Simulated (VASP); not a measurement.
# Match the bands to the compounds

ZrS₂ and ZrSe₂ in one structure type (P3̄m1), both calculated in VASP with the TB-mBJ functional and spin–orbit coupling. They differ in one element alone, S and Se, which stand in one column of the periodic table. Each panel has its zero at its own valence-band top.

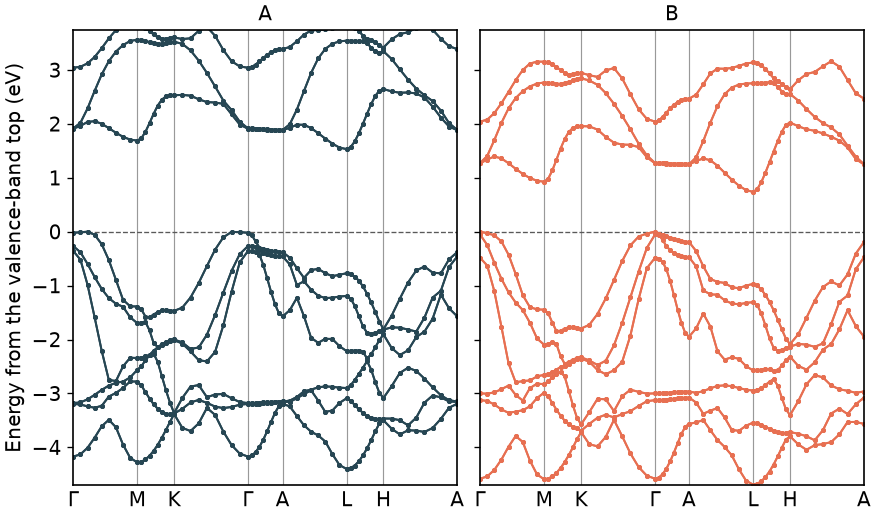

**Which panel shows which compound? The gap falls down the column in these runs.**

A is ZrS₂ and B is ZrSe₂.

| compound | a (Å) | gap on the path (eV) | kind | valence top | conduction bottom |
| --- | --- | --- | --- | --- | --- |
| ZrS₂ | 3.66 | 1.53 | indirect | between Γ and M (about 22 % of the way from Γ) | L |
| ZrSe₂ | 3.77 | 0.74 | indirect | Γ | L |

Both gaps are indirect on this path. Spin–orbit coupling is included.

Measured cost of the runs behind these results (VASP, SCF and bands, TB-mBJ, spin-orbit, 3 atoms, k-mesh 6×6×4, cutoff 350 eV), on shared hosts:

| formula | hardware | wall time |
| --- | --- | --- |
| ZrS2 | 4 MPI ranks of Intel Xeon 6975P-C (Granite Rapids) | 56 s |
| ZrSe2 | 4 MPI ranks of AMD EPYC 7R43 (Zen 3) | 5.2 min |
